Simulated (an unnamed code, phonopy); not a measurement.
# ZrS2 (P-3m1): a volume series of phonon spectra, part 2 of 3

Wanted: mode Grüneisen parameters of ZrS2 and a free-energy fit over volumes. The starting cell is a computed one from a database.

unnamed code; DFT LDA, scalar-relativistic, plane waves, PAW; PAW set soft_1.

So far, highest frequency (cm⁻¹): step 6 (phonons, V/V0 1) 348.

## 9. Relaxing at fixed volume, V/V0 0.985

The cell differs from the one that the last finished run ended in (a 3.604 → 3.577 Å, b 3.604 → 3.577 Å, c 5.711 → 5.625 Å).

input.yaml reads:

```yaml
crystal:
  lattice:
    - [3.5774313687, 0.0, 0.0]
    - [-1.7887156844, 3.0981464456, 0.0]
    - [0.0, 0.0, 5.6250521939]
  atoms:
    - { symbol: Zr, position: [0.0, 0.0, 0.0] }
    - { symbol: S, position: [0.6666666667, 0.3333333333, 0.7431865134] }
    - { symbol: S, position: [0.3333333333, 0.6666666667, 0.2568134866] }
kpoints:
  mp_grid: { grid: [12, 12, 6] }
hamiltonian:
  xc: lda
  pseudopotentials: { kind: paw, paw: { folder: soft_1 }, xc_functional: pbe }
scf:
  occupations: { method: fixed }
  lower_state_search: "off"
output:
  forces: true
  stress: true
  eigenvalues: true
relax:
  adjacent_minimum: "off"
  f_tol: 0.001
  max_steps: 60
  cell: { stress_tol: 0.01, fix: [volume] }
```

The run is started by

```sh
dft run input.yaml --threads 18 --pin off --max-ram 92160MiB --backend cuda --events-out ev --progress --plain --runs-dir out --max-vram 78GiB
```

It took 5.7 s on 1 × NVIDIA GB200 with 18 threads of Arm Neoverse V2, shared host; peak memory 1.1 GiB.

Step by step:

| step | energy less that of the first step (eV) | largest force component (eV/Å) | pressure (GPa) | volume (Å³) |
| --- | --- | --- | --- | --- |
| 1 | 0.0000 | 0.1861 | 1.67 | 62.34 |
| 2 | -0.0010 | 0.1654 | -0.31 | 62.34 |
| 3 | -0.0033 | 0.0009 | 0.54 | 62.34 |
| 4 | -0.0033 | 0.0001 | 0.56 | 62.34 |
| 5 | -0.0033 | 0.0000 | 0.56 | 62.34 |
| 6* | -0.0033 | 0.0000 | 0.56 | 62.34 |

Relaxation steps marked * repeat the geometry before them on a plane-wave basis chosen anew for their cell, so energy and pressure can jump there.

Forces are held to the 12 operations that the run works with; a distortion that breaks them can't arise in this run.

| conventional cell, symmetrised | before | after | change |
| --- | --- | --- | --- |
| a (Å) | 3.577 | 3.586 | +0.2 % |
| b (Å) | 3.577 | 3.586 | +0.2 % |
| c (Å) | 5.625 | 5.599 | -0.5 % |
| volume (Å³/atom) | 20.78 | 20.78 | -0.0 % |

The atoms that moved most (Å, as changes of fractional coordinates times the final cell):

| atom | dx | dy | dz | length |
| --- | --- | --- | --- | --- |
| S3 | 0.000 | 0.000 | 0.017 | 0.017 |
| S2 | 0.000 | 0.000 | -0.017 | 0.017 |

Final coordinates:

```xyz
3
Lattice="3.5858 0.0000 0.0000 -1.7929 3.1054 0.0000 0.0000 0.0000 5.5988" Properties=species:S:1:pos:R:3 pbc="T T T"
Zr    0.0000    0.0000    0.0000
S     1.7929    1.0351    4.1442
S     0.0000    2.0703    1.4546
```

The relaxation ends with a largest force component of 2.0e-5 eV/Å.

## 10. Phonons, V/V0 0.985

input.yaml, the sections that differ from step 9:

```yaml
crystal:
  lattice:
    - [3.5858130014, 0.0, 0.0]
    - [-1.7929065007, 3.1054051524, 0.0]
    - [0.0, 0.0, 5.598786452]
  atoms:
    - { symbol: Zr, position: [0.0, 0.0, 0.0] }
    - { symbol: S, position: [0.6666666667, 0.3333333333, 0.7401936699] }
    - { symbol: S, position: [0.3333333333, 0.6666666667, 0.2598063301] }
output:
  eigenvalues: true
phonons:
  method: dfpt
  dielectric: true
  rigid_motions: translations
  qmesh: [3, 3, 2]
  temperatures: { t_max: 1000, t_step: 50 }
  qpath:
    path:
      - [[0.0, 0.0, 0.0], [0.5, 0.0, 0.0], [0.33333333, 0.33333333, 0.0], [0.0, 0.0, 0.0], [0.0, 0.0, 0.5], [0.5, 0.0, 0.5], [0.33333333, 0.33333333, 0.5], [0.0, 0.0, 0.5]]
      - [[0.5, 0.0, 0.5], [0.5, 0.0, 0.0]]
      - [[0.33333333, 0.33333333, 0.0], [0.33333333, 0.33333333, 0.5]]
    npoints: 10
# kpoints, hamiltonian, scf: as in step 9
# relax: removed
```

The job ended after 15 s (1 × NVIDIA GB200 with 18 threads; peak memory 2.5 GiB).

LO-TO term included. The phonon branches at the labelled points (cm⁻¹):

| point | branch 1 | branch 2 | branch 3 | branch 4 | branch 5 | branch 6 | branch 7 | branch 8 | branch 9 |
| --- | --- | --- | --- | --- | --- | --- | --- | --- | --- |
| Γ | 0 | 0 | 0 | 167 | 256 | 256 | 324 | 324 | 328 |
| M | 63 | 126 | 195 | 196 | 253 | 253 | 282 | 328 | 336 |
| K | 72 | 181 | 181 | 247 | 247 | 252 | 309 | 309 | 316 |
| Γ | 0 | 0 | 0 | 167 | 256 | 256 | 324 | 324 | 328 |
| A | 35 | 35 | 73 | 174 | 174 | 254 | 254 | 317 | 351 |
| L | 56 | 128 | 188 | 197 | 253 | 253 | 287 | 326 | 334 |
| H | 67 | 182 | 182 | 246 | 246 | 251 | 309 | 309 | 315 |
| A | 35 | 35 | 73 | 174 | 174 | 254 | 254 | 317 | 351 |
| jump to L | 56 | 128 | 188 | 197 | 253 | 253 | 287 | 326 | 334 |
| M | 63 | 126 | 195 | 196 | 253 | 253 | 282 | 328 | 336 |
| jump to K | 72 | 181 | 181 | 247 | 247 | 252 | 309 | 309 | 316 |
| H | 67 | 182 | 182 | 246 | 246 | 251 | 309 | 309 | 315 |

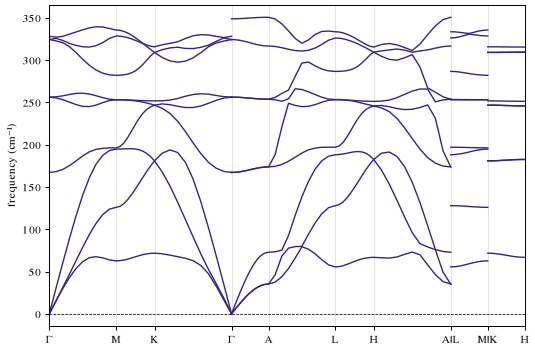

Phonon branches along the path.

No mode is imaginary beyond numerical noise at the solved wavevectors. The highest zone-centre mode (no LO–TO term) moved by +0.6 % for a volume change of -1.5 %.

## 11. Relaxing at fixed volume, V/V0 1.03

Each volume of the series is relaxed in shape and positions, since modes respond to internal strain as well.

The cell differs from the one that the last finished run ended in (a 3.586 → 3.631 Å, b 3.586 → 3.631 Å, c 5.599 → 5.709 Å).

input.yaml, the sections that differ from step 10:

```yaml
crystal:
  lattice:
    - [3.6311008308, 0.0, 0.0]
    - [-1.8155504154, 3.1446255632, 0.0]
    - [0.0, 0.0, 5.7094405425]
  atoms:
    - { symbol: Zr, position: [0.0, 0.0, 0.0] }
    - { symbol: S, position: [0.6666666667, 0.3333333333, 0.7431865134] }
    - { symbol: S, position: [0.3333333333, 0.6666666667, 0.2568134866] }
output:
  forces: true
  stress: true
  eigenvalues: true
relax:
  adjacent_minimum: "off"
  f_tol: 0.001
  max_steps: 60
  cell: { stress_tol: 0.01, fix: [volume] }
# kpoints, hamiltonian, scf: as in step 10
# phonons: removed
```

The job ended after 4.6 s (1 × NVIDIA GB200 with 18 threads; peak memory 1.1 GiB; 16 s of CPU time).

The steps of the relaxation:

| step | energy less that of the first step (eV) | largest force component (eV/Å) | pressure (GPa) | volume (Å³) |
| --- | --- | --- | --- | --- |
| 1 | 0.0000 | 0.3424 | -2.98 | 65.19 |
| 2 | -0.0003 | 0.3862 | 1.16 | 65.19 |
| 3 | -0.0128 | 0.0133 | -0.90 | 65.19 |
| 4 | -0.0128 | 0.0001 | -0.84 | 65.19 |
| 5* | -0.0128 | 0.0001 | -0.84 | 65.19 |

Relaxation steps marked * repeat the geometry before them on a plane-wave basis chosen anew for their cell, so energy and pressure can jump there.

The run keeps the 12 symmetry operations that it works with, so distortions that break them were not tested.

| conventional cell, symmetrised | before | after | change |
| --- | --- | --- | --- |
| a (Å) | 3.631 | 3.611 | -0.5 % |
| b (Å) | 3.631 | 3.611 | -0.5 % |
| c (Å) | 5.709 | 5.772 | +1.1 % |
| volume (Å³/atom) | 21.73 | 21.73 | +0.0 % |

The atoms that moved most (Å, as changes of fractional coordinates times the final cell):

| atom | dx | dy | dz | length |
| --- | --- | --- | --- | --- |
| S2 | 0.000 | 0.000 | 0.035 | 0.035 |
| S3 | 0.000 | 0.000 | -0.035 | 0.035 |

Final coordinates:

```xyz
3
Lattice="3.6113 0.0000 0.0000 -1.8057 3.1275 0.0000 0.0000 0.0000 5.7721" Properties=species:S:1:pos:R:3 pbc="T T T"
Zr    0.0000    0.0000    0.0000
S     1.8057    1.0425    4.3250
S     0.0000    2.0850    1.4471
```

The relaxation ends with a largest force component of 9.7e-5 eV/Å.

## 12. Lattice dynamics at this volume, V/V0 1.03

input.yaml, the sections that differ from step 11:

```yaml
crystal:
  lattice:
    - [3.6113404184, 0.0, 0.0]
    - [-1.8056702092, 3.127512544, 0.0]
    - [0.0, 0.0, 5.7720929383]
  atoms:
    - { symbol: Zr, position: [0.0, 0.0, 0.0] }
    - { symbol: S, position: [0.6666666667, 0.3333333333, 0.7492937429] }
    - { symbol: S, position: [0.3333333333, 0.6666666667, 0.2507062571] }
output:
  eigenvalues: true
phonons:
  method: dfpt
  dielectric: true
  rigid_motions: translations
  qmesh: [3, 3, 2]
  temperatures: { t_max: 1000, t_step: 50 }
  qpath:
    path:
      - [[0.0, 0.0, 0.0], [0.5, 0.0, 0.0], [0.33333333, 0.33333333, 0.0], [0.0, 0.0, 0.0], [0.0, 0.0, 0.5], [0.5, 0.0, 0.5], [0.33333333, 0.33333333, 0.5], [0.0, 0.0, 0.5]]
      - [[0.5, 0.0, 0.5], [0.5, 0.0, 0.0]]
      - [[0.33333333, 0.33333333, 0.0], [0.33333333, 0.33333333, 0.5]]
    npoints: 10
# kpoints, hamiltonian, scf: as in step 11
# relax: removed
```

Wall time 24 s (1 × NVIDIA GB200 with 18 threads); peak memory 2.5 GiB; 2.5 min of CPU time.

No mode is imaginary beyond numerical noise at the solved wavevectors. The highest zone-centre mode (no LO–TO term) moved by -0.9 % for a volume change of +3.0 %.

## 13. A cell at another volume, V/V0 0.97

The cell differs from the one that the last finished run ended in (a 3.611 → 3.559 Å, b 3.611 → 3.559 Å, c 5.772 → 5.596 Å).

input.yaml, the sections that differ from step 12:

```yaml
crystal:
  lattice:
    - [3.5591788503, 0.0, 0.0]
    - [-1.7795894252, 3.082339301, 0.0]
    - [0.0, 0.0, 5.5963524487]
  atoms:
    - { symbol: Zr, position: [0.0, 0.0, 0.0] }
    - { symbol: S, position: [0.6666666667, 0.3333333333, 0.7431865134] }
    - { symbol: S, position: [0.3333333333, 0.6666666667, 0.2568134866] }
output:
  forces: true
  stress: true
  eigenvalues: true
relax:
  adjacent_minimum: "off"
  f_tol: 0.001
  max_steps: 60
  cell: { stress_tol: 0.01, fix: [volume] }
# kpoints, hamiltonian, scf: as in step 12
# phonons: removed
```

The job ended after 11 s (1 × NVIDIA GB200 with 18 threads; peak memory 1.1 GiB; 39 s of CPU time).

Relaxation path:

| step | energy less that of the first step (eV) | largest force component (eV/Å) | pressure (GPa) | volume (Å³) |
| --- | --- | --- | --- | --- |
| 1 | 0.0000 | 0.3822 | 3.47 | 61.40 |
| 2 | -0.0050 | 0.3153 | -0.42 | 61.40 |
| 3 | -0.0132 | 0.0019 | 1.18 | 61.40 |
| 4 | -0.0132 | 0.0007 | 1.23 | 61.40 |
| 5 | -0.0132 | 0.0000 | 1.22 | 61.40 |
| 6* | -0.0132 | 0.0000 | 1.22 | 61.40 |

Relaxation steps marked * repeat the geometry before them on a plane-wave basis chosen anew for their cell, so energy and pressure can jump there.

Forces are held to the 12 operations that the run works with; a distortion that breaks them can't arise in this run.

| conventional cell, symmetrised | before | after | change |
| --- | --- | --- | --- |
| a (Å) | 3.559 | 3.575 | +0.4 % |
| b (Å) | 3.559 | 3.575 | +0.4 % |
| c (Å) | 5.596 | 5.547 | -0.9 % |
| volume (Å³/atom) | 20.47 | 20.47 | +0.0 % |

The atoms that moved most (Å, as changes of fractional coordinates times the final cell):

| atom | dx | dy | dz | length |
| --- | --- | --- | --- | --- |
| S2 | 0.000 | 0.000 | -0.033 | 0.033 |
| S3 | 0.000 | 0.000 | 0.033 | 0.033 |

The relaxed structure:

```cif
data_structure
_symmetry_space_group_name_H-M 'P 1'
_symmetry_Int_Tables_number 1
_cell_length_a 3.5749
_cell_length_b 3.5749
_cell_length_c 5.5474
_cell_angle_alpha 90.000
_cell_angle_beta 90.000
_cell_angle_gamma 120.000
_cell_volume 61.40
loop_
_atom_site_label
_atom_site_type_symbol
_atom_site_fract_x
_atom_site_fract_y
_atom_site_fract_z
_atom_site_occupancy
Zr1 Zr 0.00000 0.00000 0.00000 1
S2 S 0.66667 0.33333 0.73726 1
S3 S 0.33333 0.66667 0.26274 1
```

## 14. Phonons, V/V0 0.97

input.yaml, the sections that differ from step 13:

```yaml
crystal:
  lattice:
    - [3.5748541474, 0.0, 0.0]
    - [-1.7874270737, 3.0959145065, 0.0]
    - [0.0, 0.0, 5.5473814121]
  atoms:
    - { symbol: Zr, position: [0.0, 0.0, 0.0] }
    - { symbol: S, position: [0.6666666667, 0.3333333333, 0.7372591292] }
    - { symbol: S, position: [0.3333333333, 0.6666666667, 0.2627408708] }
output:
  eigenvalues: true
phonons:
  method: dfpt
  dielectric: true
  rigid_motions: translations
  qmesh: [3, 3, 2]
  temperatures: { t_max: 1000, t_step: 50 }
  qpath:
    path:
      - [[0.0, 0.0, 0.0], [0.5, 0.0, 0.0], [0.33333333, 0.33333333, 0.0], [0.0, 0.0, 0.0], [0.0, 0.0, 0.5], [0.5, 0.0, 0.5], [0.33333333, 0.33333333, 0.5], [0.0, 0.0, 0.5]]
      - [[0.5, 0.0, 0.5], [0.5, 0.0, 0.0]]
      - [[0.33333333, 0.33333333, 0.0], [0.33333333, 0.33333333, 0.5]]
    npoints: 10
# kpoints, hamiltonian, scf: as in step 13
# relax: removed
```

Run time: 33 s. Hardware: 1 × NVIDIA GB200 with 18 threads; peak memory 2.4 GiB.

No mode is imaginary beyond numerical noise at the solved wavevectors. The highest zone-centre mode (no LO–TO term) moved by +1.3 % for a volume change of -3.0 %.

## 15. Relaxing at fixed volume, V/V0 1.05

The cell differs from the one that the last finished run ended in (a 3.575 → 3.654 Å, b 3.575 → 3.654 Å, c 5.547 → 5.746 Å).

input.yaml, the sections that differ from step 14:

```yaml
crystal:
  lattice:
    - [3.6544526033, 0.0, 0.0]
    - [-1.8272263017, 3.1648487914, 0.0]
    - [0.0, 0.0, 5.746158211]
  atoms:
    - { symbol: Zr, position: [0.0, 0.0, 0.0] }
    - { symbol: S, position: [0.6666666667, 0.3333333333, 0.7431865134] }
    - { symbol: S, position: [0.3333333333, 0.6666666667, 0.2568134866] }
output:
  forces: true
  stress: true
  eigenvalues: true
relax:
  adjacent_minimum: "off"
  f_tol: 0.001
  max_steps: 60
  cell: { stress_tol: 0.01, fix: [volume] }
# kpoints, hamiltonian, scf: as in step 14
# phonons: removed
```

It took 12 s on 1 × NVIDIA GB200 with 18 threads; peak memory 1.1 GiB; 39 s of CPU time.

## 16. Phonons, V/V0 1.05

input.yaml, the sections that differ from step 15:

```yaml
crystal:
  lattice:
    - [3.6190591435, 0.0, 0.0]
    - [-1.8095295718, 3.1341971561, 0.0]
    - [0.0, 0.0, 5.8590996667]
  atoms:
    - { symbol: Zr, position: [0.0, 0.0, 0.0] }
    - { symbol: S, position: [0.6666666667, 0.3333333333, 0.7534668891] }
    - { symbol: S, position: [0.3333333333, 0.6666666667, 0.2465331109] }
output:
  eigenvalues: true
phonons:
  method: dfpt
  dielectric: true
  rigid_motions: translations
  qmesh: [3, 3, 2]
  temperatures: { t_max: 1000, t_step: 50 }
  qpath:
    path:
      - [[0.0, 0.0, 0.0], [0.5, 0.0, 0.0], [0.33333333, 0.33333333, 0.0], [0.0, 0.0, 0.0], [0.0, 0.0, 0.5], [0.5, 0.0, 0.5], [0.33333333, 0.33333333, 0.5], [0.0, 0.0, 0.5]]
      - [[0.5, 0.0, 0.5], [0.5, 0.0, 0.0]]
      - [[0.33333333, 0.33333333, 0.0], [0.33333333, 0.33333333, 0.5]]
    npoints: 10
# kpoints, hamiltonian, scf: as in step 15
# relax: removed
```

It took 33 s on 1 × NVIDIA GB200 with 18 threads; peak memory 2.6 GiB.

LO-TO term included. The phonon branches at the labelled points (cm⁻¹):

| point | branch 1 | branch 2 | branch 3 | branch 4 | branch 5 | branch 6 | branch 7 | branch 8 | branch 9 |
| --- | --- | --- | --- | --- | --- | --- | --- | --- | --- |
| Γ | 0 | 0 | 0 | 161 | 253 | 253 | 312 | 322 | 324 |
| M | 51 | 120 | 184 | 194 | 246 | 249 | 272 | 324 | 325 |
| K | 64 | 177 | 177 | 238 | 238 | 244 | 299 | 299 | 312 |
| Γ | 0 | 0 | 0 | 161 | 253 | 253 | 312 | 322 | 324 |
| A | 23 | 23 | 40 | 165 | 165 | 252 | 252 | 312 | 342 |
| L | 47 | 123 | 180 | 195 | 244 | 248 | 275 | 318 | 327 |
| H | 61 | 177 | 177 | 238 | 238 | 243 | 299 | 299 | 313 |
| A | 23 | 23 | 40 | 165 | 165 | 252 | 252 | 312 | 342 |
| jump to L | 47 | 123 | 180 | 195 | 244 | 248 | 275 | 318 | 327 |
| M | 51 | 120 | 184 | 194 | 246 | 249 | 272 | 324 | 325 |
| jump to K | 64 | 177 | 177 | 238 | 238 | 244 | 299 | 299 | 312 |
| H | 61 | 177 | 177 | 238 | 238 | 243 | 299 | 299 | 313 |

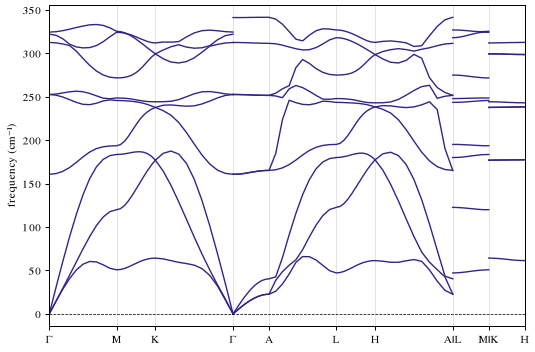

Phonon branches along the path.

No mode is imaginary beyond numerical noise at the solved wavevectors. The highest zone-centre mode (no LO–TO term) moved by -1.3 % for a volume change of +5.0 %.

## 17. Mode Grüneisen parameters

This step: DFT LDA, scalar-relativistic, plane waves, PAW; PAW set soft_1 (phonopy 4.10.0).

Numbers from this step:

* share of modes with a negative Grüneisen parameter: 0.013

Mean Grüneisen, by row:

| T (K) | heat-capacity-weighted mean | root mean square |
| --- | --- | --- |
| 50 | 1.54 | 1.928 |
| 100 | 0.989 | 1.377 |
| 200 | 0.797 | 1.137 |
| 300 | 0.762 | 1.087 |
| 500 | 0.744 | 1.061 |
| 800 | 0.737 | 1.052 |

Mean mode Grueneisen parameter against wavenumber:

| wavenumber (cm⁻¹) | mean mode Grueneisen parameter |
| --- | --- |
| 6 | 6.2 |
| 41 | 2.19 |
| 76 | 1.97 |
| 122 | 0.776 |
| 157 | 0.426 |
| 192 | 0.619 |
| 226 | 0.531 |
| 273 | -0.125 |
| 308 | 0.433 |
| 342 | 0.448 |

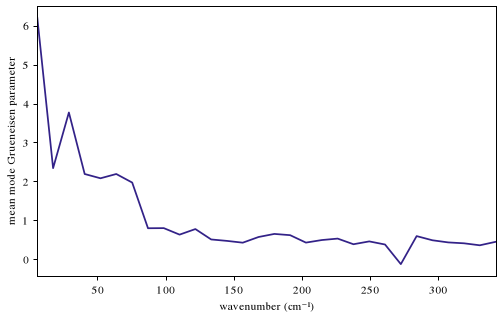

Mean mode Grueneisen parameter against wavenumber.

Volume series, by row:

| V/V0 | V (Å³/atom) | pressure (GPa) | E - E0 (meV/atom) | gap (eV) | zero-point energy (meV/atom) | lowest on the path (cm⁻¹) | highest at Gamma without the LO-TO term (cm⁻¹) |
| --- | --- | --- | --- | --- | --- | --- | --- |
| 0.97 | 20.47 | 1.225 | 2.276 | 0.293 | 41.38 | 0 | 330.6 |
| 0.985 | 20.78 | 0.559 | 0.534 | 0.38 | 40.99 | 0 | 328.2 |
| 1 | 21.1 | 0.001 | 0 | 0.466 | 40.64 | 0 | 326.2 |
| 1.015 | 21.41 | -0.465 | 0.474 | 0.55 | 40.34 | 0 | 324.5 |
| 1.03 | 21.73 | -0.835 | 1.767 | 0.626 | 40.08 | 0 | 323.2 |
| 1.05 | 22.15 | -1.196 | 4.467 | 0.716 | 39.8 | 0 | 322.1 |

(Part 2 of 3 ends here.)

[Logs are printed without paths, hosts, clocks, repeated set-up lines and the standing remarks that a program may print on its own settings, such as how far it seeks lower states.]

[Hosts, paths, dates, database ids (printed as entryN), source tags and the programs' standing remarks are cut or masked in the printed files.]

[A step with changed settings may run another functional than the one named; its input shows which.]

[Of the runs on displaced cells, only some may be shown.]
